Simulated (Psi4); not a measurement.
# M06-L/6-31G(d) (spherical functions) run of C4H5N ((Z)-2-Butenenitrile)

Aim: the vertical singlet–triplet gap of C4H5N ((Z)-2-Butenenitrile) at M06-L/6-31G* (spherical functions), from 2 runs. 

The calculation is run with Psi4 1.11.

**What was measured.**

From NIST CCCBDB, for the gas: dipole moment 4.08 D.

The results are compared with them further down.

## 1. Starting point

The species is C4H5N (10 atoms), meant as a singlet with charge 0. As SMILES, `C/C=C\C#N`. Geometry: relaxed at PBE0-D4/def2-TZVP.

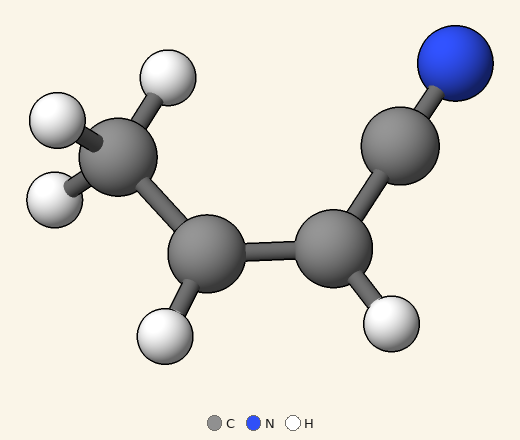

The structure, seen from a chosen angle (carbon grey, nitrogen blue, hydrogen white).

## 2. A single-point energy at M06-L/6-31G(d) (spherical functions)

Contents of c4h5n.xyz:

```xyz
10
C4H5N
C     -0.874350    -0.903410     0.329390
C      0.499540    -0.370780     0.490720
C      1.000340     0.703190    -0.123930
C      0.245920     1.488860    -1.037750
N     -0.355550     2.133460    -1.780250
H     -1.464900    -0.309790    -0.368830
H     -0.841030    -1.937140    -0.028320
H     -1.388710    -0.925420     1.295110
H      1.158350    -0.903380     1.171210
H      2.020400     1.024390     0.052650
```

Contents of c4h5n_ase.py:

```python
import numpy as np
from ase.calculators.psi4 import Psi4
from ase.io import read

a = read('c4h5n.xyz')
calc = Psi4(atoms=a, method='m06-l', basis='6-31G*', memory='2200MB', num_threads=1, charge=0, multiplicity=1, label='psi4-calc')
calc.psi4.set_options({'puream': True, 'e_convergence': 1e-09, 'd_convergence': 1e-08, 'scf_type': 'pk', 'dft_radial_points': 99, 'dft_spherical_points': 590})
a.calc = calc

print(f'energy: {a.get_potential_energy():.6f} eV')
```

Launch:

```bash
$ python c4h5n_ase.py
```

psi4-calc.dat:

```text
[...]
  Running in c1 symmetry.
[...]
  Nuclear repulsion =  142.540530378907960
[...]
  Multiplicity = 1
[...]
  Nalpha       = 18
  Nbeta        = 18
[...]
    Number of basis functions: 80
[...]
   @RKS iter   1:  -209.81819693952269   -4.13912e-01   9.30142e-03 ADIIS/DIIS
[...]
   @RKS iter  13:  -210.12009224468585   -3.66640e-12   2.81963e-09 DIIS
[...]
    Orbital Energies [Eh]
    ---------------------
    Doubly Occupied:
       1A    -14.182792     2A    -10.101275     3A    -10.099058
       4A    -10.093871     5A    -10.073101     6A     -0.862905
       7A     -0.794111     8A     -0.697753     9A     -0.590128
      10A     -0.479878    11A     -0.452731    12A     -0.404319
      13A     -0.371947    14A     -0.357872    15A     -0.338938
      16A     -0.314442    17A     -0.302425    18A     -0.250587
[...]
  @RKS Final Energy:  -210.12009224468585
   => Energetics <=
    Nuclear Repulsion Energy =            142.5405303789079596
    One-Electron Energy =                -563.9007287799167898
    Two-Electron Energy =                 241.6595532081088606
    DFT Exchange-Correlation Energy =     -30.4194470517859230
    Empirical Dispersion Energy =           0.0000000000000000
    VV10 Nonlocal Energy =                  0.0000000000000000
    Total Energy =                       -210.1200922446858499
[...]
 Multipole Moments:
 ------------------------------------------------------------------------------------
     Multipole            Electronic (a.u.)      Nuclear  (a.u.)        Total (a.u.)
 ------------------------------------------------------------------------------------
 L = 1.  Multiply by 2.5417464519 to convert [e a0] to [Debye]
 Dipole X            :          1.3435230           -0.8290765            0.5144464
 Dipole Y            :          4.3665690           -5.5089214           -1.1423524
 Dipole Z            :         -2.7857789            3.8731559            1.0873770
 Magnitude           :                                                    1.6589192
[...]
```

On the terminal:

```text
energy: -5717.658942 eV
```

It took 27 s on 1 thread of AMD EPYC 9R45 (Zen 5), shared host; peak memory 1.2 GiB.

## 3. The triplet: energy and forces at UM06-L/6-31G(d) (spherical functions)

Contents of input.dat:

```
memory 2200 MB

molecule m {
  0 3
  C
  C 1 r2
  C 2 r3 1 a3
  C 3 r4 2 a4 1 d4
  N 4 r5 2 a5 3 d5
  H 1 r6 2 a6 3 d6
  H 1 r7 6 a7 2 d7
  H 1 r8 6 a8 7 d8
  H 2 r9 3 a9 4 d9
  H 3 r10 2 a10 9 d10

  r2 = 1.482328
  r3 = 1.334918
  a3 = 125.92165
  r4 = 1.421792
  a4 = 122.78213
  d4 = 0.00115
  r5 = 1.152641
  a5 = 153.01274
  d5 = 179.9997
  r6 = 1.09025
  a6 = 112.09218
  d6 = -0.03237
  r7 = 1.094379
  a7 = 108.75179
  d7 = -122.20939
  r8 = 1.094379
  a8 = 108.75359
  d8 = -115.57662
  r9 = 1.086628
  a9 = 117.07926
  d9 = 179.9989
  r10 = 1.083915
  a10 = 121.09438
  d10 = -0.00034
  symmetry c1
  no_reorient
  no_com
}

set {
  basis 6-31G*
  reference uks
  puream true
  e_convergence 1e-09
  d_convergence 1e-08
  scf_type pk
  dft_radial_points 99
  dft_spherical_points 590
  maxiter 100
}

result, w = gradient('m06-l', return_wfn=True)
oeprop(w, 'MAYER_INDICES', 'DIPOLE', 'LOWDIN_CHARGES', title='M06-L')
print_variables()
```

Launch:

```bash
$ psi4 -i input.dat -o output.dat -n 1
```

output.dat:

```text
[...]
  Running in c1 symmetry.
[...]
  Nuclear repulsion =  142.540547275758456
[...]
  Multiplicity = 3
[...]
  Nalpha       = 19
  Nbeta        = 17
[...]
    Number of basis functions: 80
[...]
   @UKS iter   1:  -209.68209929716849   -2.77814e-01   9.10992e-03 DIIS/ADIIS
[...]
   @UKS iter  17:  -209.98172090051045   -5.68434e-14   6.06384e-09 DIIS
[...]
   @S^2 Observed:                2.015048729E+00
[...]
  @UKS Final Energy:  -209.98172090051045
   => Energetics <=
    Nuclear Repulsion Energy =            142.5405472757584562
    One-Electron Energy =                -563.6779622821993598
    Two-Electron Energy =                 241.6220444949580894
    DFT Exchange-Correlation Energy =     -30.4663503890276317
    Empirical Dispersion Energy =           0.0000000000000000
    VV10 Nonlocal Energy =                  0.0000000000000000
    Total Energy =                       -209.9817209005104530
  UHF NO Occupations:
  HONO-2 :   17  A 1.9966656
  HONO-1 :   18  A 1.0000000
[...]
  -Total Gradient:
     Atom            X                  Y                   Z
    ------   -----------------  -----------------  -----------------
       1       -0.000005015367     0.000902492824    -0.013262855320
       2       -0.000009513086    -0.135275354320     0.091500266200
       3        0.000001674753     0.169514162144    -0.068098913371
       4        0.000002964261    -0.120543194932    -0.054213201424
       5       -0.000001658504     0.086267994379     0.034101105073
       6        0.000000215218     0.002650977345     0.002226069704
       7        0.002808240957    -0.001837042562     0.004943292809
       8       -0.002797929378    -0.001839282703     0.004934447282
       9        0.000001451199    -0.002265587409     0.001085840658
      10       -0.000000395646     0.002460904716    -0.003259068632
[...]
 Multipole Moments:
 ------------------------------------------------------------------------------------
     Multipole            Electronic (a.u.)      Nuclear  (a.u.)        Total (a.u.)
 ------------------------------------------------------------------------------------
 L = 1.  Multiply by 2.5417464519 to convert [e a0] to [Debye]
 Dipole X            :          0.0001255           -0.0001943           -0.0000689
 Dipole Y            :         -4.9012445            6.3737726            1.4725282
 Dipole Z            :          2.6129713           -2.3263557            0.2866155
 Magnitude           :                                                    1.5001625
[...]
```

Wall time 62 s (1 thread of AMD EPYC 9R45 (Zen 5), shared host); peak memory 1.2 GiB.

## 4. What came out

Level: M06-L/6-31G* (spherical functions).

```
                                        quantity          value
                           singlet: total energy  -210.12009 Eh
                          singlet: dipole moment         4.22 D
                            singlet: HOMO energy       -6.82 eV
                            singlet: LUMO energy       -1.83 eV
                          singlet: HOMO–LUMO gap        4.99 eV
                           triplet: total energy  -209.98172 Eh
                          triplet: dipole moment         3.81 D
     triplet: HOMO energy (highest over α and β)       -3.06 eV
                                   triplet: ⟨S²⟩          2.015
               triplet: largest force on an atom     9.394 eV/Å
vertical energy of the triplet above the singlet       3.765 eV
```

In words: At this shape the triplet lies 3.77 eV (87 kcal/mol) above the singlet. At M06-L/6-31G*: Experiment gives 4.08 D for the dipole moment (NIST CCCBDB), so the computed value is 0.14 D (3 %) too high.
